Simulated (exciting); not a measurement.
# Core excitons at the O K edge of HfPbO3, part 2 of 2

Wanted: the near-edge spectrum and the bound core excitons at the O K edge of HfPbO3.

exciting sodium; X-ray absorption, core-level Bethe-Salpeter equation, exchange and statically screened direct term, Tamm-Dancoff, all-electron LAPW+lo LDA.

So far. Step 6 (Exchange alone): Maxima (height): 2.8 eV (0.63), 10.5 eV (0.73) and 16.8 eV (0.45). Against the independent-particle run the r.m.s. difference is 5 %. Step 7 (Direct term alone): Maxima (height): 0.7 eV (1.04), 6.7 eV (0.42), 8.5 eV (0.74) and 15.4 eV (0.33). The spectrum differs from the singlet run by 7 % r.m.s. The highest maximum lies at 0.7 eV (1.04), against 1.0 eV (1.00).

**9. Coarser mesh**

Changed against the first singlet run: k mesh from 4×4×4 to 2×2×2.

Input file input.xml:

```
<input>
  <title>HfPbO3</title>
  <structure speciespath="." autormt="false" epslat="1.0e-5">
    <crystal>
      <basevect>7.8527210046 0.0000000000 0.0000000000</basevect>
      <basevect>0.0000000000 7.8527210046 0.0000000000</basevect>
      <basevect>0.0000000000 0.0000000000 7.8527210046</basevect>
    </crystal>
    <species speciesfile="Pb.xml" rmt="2.300">
      <atom coord="0.0000000000 0.0000000000 0.0000000000"/>
    </species>
    <species speciesfile="Hf.xml" rmt="2.208">
      <atom coord="0.5000000000 0.5000000000 0.5000000000"/>
    </species>
    <species speciesfile="O.xml" rmt="1.601">
      <atom coord="0.5000000000 0.5000000000 0.0000000000"/>
      <atom coord="0.5000000000 0.0000000000 0.5000000000"/>
      <atom coord="0.0000000000 0.5000000000 0.5000000000"/>
    </species>
  </structure>
  <groundstate do="skip" xctype="LDA_PW" ngridk="4 4 4" rgkmax="7" gmaxvr="14" nempty="8" swidth="0.001" maxscl="100" epsengy="1e-5"/>
  <xs xstype="BSE" ngridk="2 2 2" ngridq="2 2 2" vkloff="0.097 0.273 0.493" rgkmax="7" nempty="35" gqmax="3" lmaxapwwf="5" lmaxemat="2" broad="0.01654" tevout="true">
    <energywindow intv="18.014 19.631" points="439"/>
    <screening screentype="full" nempty="57"/>
    <BSE xas="true" xasspecies="3" xasatom="1" xasedge="K" bsetype="singlet" nstlxas="1 31"/>
    <qpointset>
      <qpoint>0 0 0</qpoint>
    </qpointset>
    <plan>
      <doonly task="xsgeneigvec"/>
      <doonly task="writepmatxs"/>
      <doonly task="scrgeneigvec"/>
      <doonly task="scrwritepmat"/>
      <doonly task="screen"/>
      <doonly task="scrcoulint"/>
      <doonly task="exccoulint"/>
    </plan>
  </xs>
</input>
```

Input file input.xml for the last start (plan only):

```
  <plan>
    <doonly task="bse"/>
  </plan>
```

Run with:

```bash
$ OMP_NUM_THREADS=1 mpirun -n 2 exciting
$ OMP_NUM_THREADS=2 exciting
```

Numbers of over 12 decimals in the logs are rounded to 6 here.

What it wrote:

```text
| EXCITING SODIUM started for task xsgeneigvec ( 301)                          =
One-shot GS runs for BSE calculations
One-shot GS runs for k+qmt/2 grids
Info(xsgeneigvec): Generating eigenvectors for Q-point      1
Info(xsgeneigvec): Generation of eigenvectors finished
| EXCITING SODIUM started for task writepmatxs ( 320)                          =
Info(writepmatxs): Momentum matrix elements finished
| EXCITING SODIUM started for task scrgeneigvec ( 401)                         =
One-shot GS runs for BSE calculations
One-shot GS runs for k+qmt/2 grids
[...]
Info(setup_bse_block): Setting up RR part of hamiltonian
Info(setup_bse_block): Singlet spin state
Info(bse): Diagonalizing RR Hamiltonian (TDA)
Info(bse): Invoking Lapack routine ZHEEVR
       496 eigen solutions found in the interval:
         i1=       1 i2=     496
Info(bse): Writing excition energies and oscillator strengths to text file.
Info(makespectrum_dist): Making spectrum using formula for coupling with time reversed AR basis.
Info(makespectrum_dist): Using formalism for vanishing momentum transfer.
Info(writederived): Writing quantities derived from the macroscopic dielectric function.
Info(bselauncher): Spectrum finished for iqmt=  1
Info(bselauncher): All done for BSE type singlet
```

Elapsed: 6.4 min, on 2 MPI ranks of Intel Xeon at 2.50GHz (Skylake/Cascade Lake), shared host.

Wall time by task: xsgeneigvec 22 s, writepmatxs 12 s, scrgeneigvec 11 s, scrwritepmat 12 s, screen 57 s, scrcoulint 49 s, exccoulint 3.6 min, bse 5.8 s.

These settings are cheaper. Against the singlet run the r.m.s. difference is 30 %. The highest maximum lies at 0.8 eV (1.26), against 1.0 eV (1.00). The first bright state moves from 0.35 to 0.18 eV. The lowest bare transition of this run lies at 1.14 eV, against 0.43. A coarse mesh samples few band energies, and it inflates the long-range part of the attraction.

| E (eV) | first run | this run |
| --- | --- | --- |
| -3.0 | 0.03 | 0.03 |
| -2.0 | 0.05 | 0.05 |
| -1.0 | 0.10 | 0.11 |
| 0.0 | 0.41 | 0.49 |
| 1.0 | 1.00 | 1.21 |
| 2.0 | 0.54 | 0.46 |
| 3.0 | 0.35 | 0.20 |
| 4.0 | 0.19 | 0.17 |
| 5.0 | 0.13 | 0.15 |
| 6.0 | 0.32 | 0.52 |
| 7.0 | 0.37 | 0.63 |
| 8.0 | 0.57 | 0.56 |
| 9.0 | 0.56 | 0.40 |
| 10.0 | 0.36 | 0.27 |
| 11.0 | 0.30 | 0.25 |
| 12.0 | 0.20 | 0.16 |
| 13.0 | 0.16 | 0.12 |
| 14.0 | 0.19 | 0.20 |
| 15.0 | 0.30 | 0.33 |
| 16.0 | 0.29 | 0.26 |
| 17.0 | 0.18 | 0.18 |
| 18.0 | 0.15 | 0.17 |
| 19.0 | 0.11 | 0.10 |
| 20.0 | 0.07 | 0.09 |
| 21.0 | 0.07 | 0.09 |

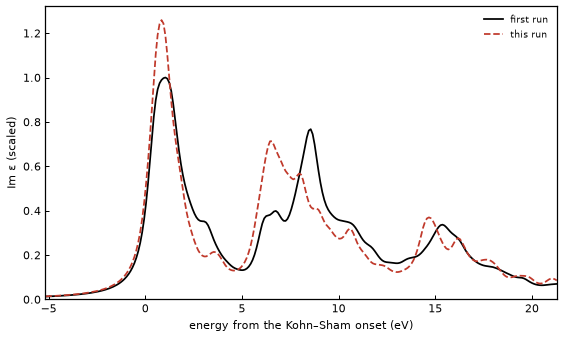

This run beside the first singlet run.

**10. The levels of theory side by side**

| level | curve passes 0.15 (eV) | highest maximum (eV) | its height |
| --- | --- | --- | --- |
| IP | 0.8 | 10.4 | 0.75 |
| RPA | 0.9 | 10.5 | 0.73 |
| direct only | -0.7 | 0.7 | 1.04 |
| singlet | -0.6 | 1.0 | 1.00 |

| E (eV) | IP | RPA | direct only | singlet |
| --- | --- | --- | --- | --- |
| -3.0 | 0.01 | 0.01 | 0.03 | 0.03 |
| -2.0 | 0.02 | 0.02 | 0.05 | 0.05 |
| -1.0 | 0.03 | 0.03 | 0.11 | 0.10 |
| 0.0 | 0.06 | 0.05 | 0.47 | 0.41 |
| 1.0 | 0.19 | 0.17 | 1.02 | 1.00 |
| 2.0 | 0.45 | 0.41 | 0.50 | 0.54 |
| 3.0 | 0.63 | 0.62 | 0.34 | 0.35 |
| 4.0 | 0.47 | 0.48 | 0.19 | 0.19 |
| 5.0 | 0.34 | 0.35 | 0.14 | 0.13 |
| 6.0 | 0.13 | 0.13 | 0.36 | 0.32 |
| 7.0 | 0.15 | 0.14 | 0.38 | 0.37 |
| 8.0 | 0.17 | 0.16 | 0.60 | 0.57 |
| 9.0 | 0.27 | 0.25 | 0.50 | 0.56 |
| 10.0 | 0.66 | 0.60 | 0.35 | 0.36 |
| 11.0 | 0.68 | 0.71 | 0.29 | 0.30 |
| 12.0 | 0.45 | 0.47 | 0.20 | 0.20 |
| 13.0 | 0.27 | 0.28 | 0.16 | 0.16 |
| 14.0 | 0.21 | 0.21 | 0.19 | 0.19 |
| 15.0 | 0.24 | 0.24 | 0.30 | 0.30 |
| 16.0 | 0.36 | 0.36 | 0.28 | 0.29 |
| 17.0 | 0.42 | 0.43 | 0.17 | 0.18 |
| 18.0 | 0.27 | 0.28 | 0.14 | 0.15 |
| 19.0 | 0.21 | 0.22 | 0.10 | 0.11 |
| 20.0 | 0.16 | 0.16 | 0.07 | 0.07 |
| 21.0 | 0.10 | 0.10 | 0.07 | 0.07 |

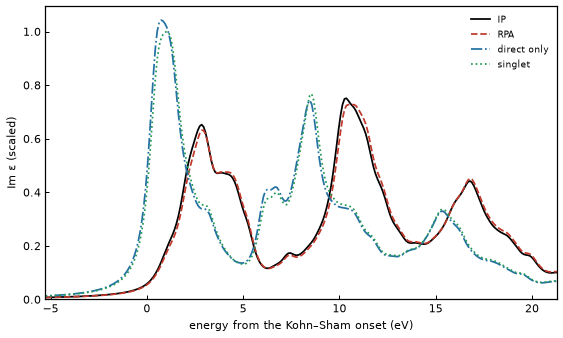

The spectrum at each level.

**11. What came out**

| Quantity | Value |
| --- | --- |
| absorber and edge | O K, atom 3 |
| surroundings | 2 Hf at 2.08 Å (linear, site symmetry 4/mmm) |
| first bright state | 0.35 eV from the Kohn–Sham onset, on this mesh |
| highest maximum | 1.0 eV |
| cost of the BSE run | 83 min on 2 MPI ranks of Intel Xeon at 2.50GHz (Skylake/Cascade Lake), shared host; the last task ran on as many threads |

What this shows: Is a core exciton bound? Undecided on this mesh: the first bright state (over 5 % of the brightest) lies at 0.35 eV from the Kohn–Sham onset and at -0.08 eV from the lowest bare transition of its own mesh; weaker or dark states reach down to -0.01 eV. Exchange alone changes the independent-particle spectrum by 5 % r.m.s. Leaving exchange out of the full kernel changes the spectrum by 7 % r.m.s. A mesh of 64 points doesn't converge binding energies, and fine structure above the first lines is partly noise of the mesh. Exchange and the short-range direct term aren't converged in the kernel cutoff. The zero comes from the unshifted 4×4×4 ground-state mesh; it is exact only where the band minimum lies on that mesh. The Kohn–Sham onset, 502 eV, is no photon energy: the scale needs a rigid shift. Bands and screening come from semilocal DFT, whose small gap overscreens. Vibrations and energy-dependent lifetimes are left out. The structure is a Materials Project entry, computed there, and may be a hypothetical form.

[Banner, clock and machine lines of the logs are left out without a mark of their own.]

[Logs are printed without paths, hosts, clocks, repeated set-up lines and the standing remarks that a program may print on its own settings, such as how far it seeks lower states.]

[Hosts, paths, dates, database ids (printed as entryN), source tags and the programs' standing remarks are cut or masked in the printed files.]
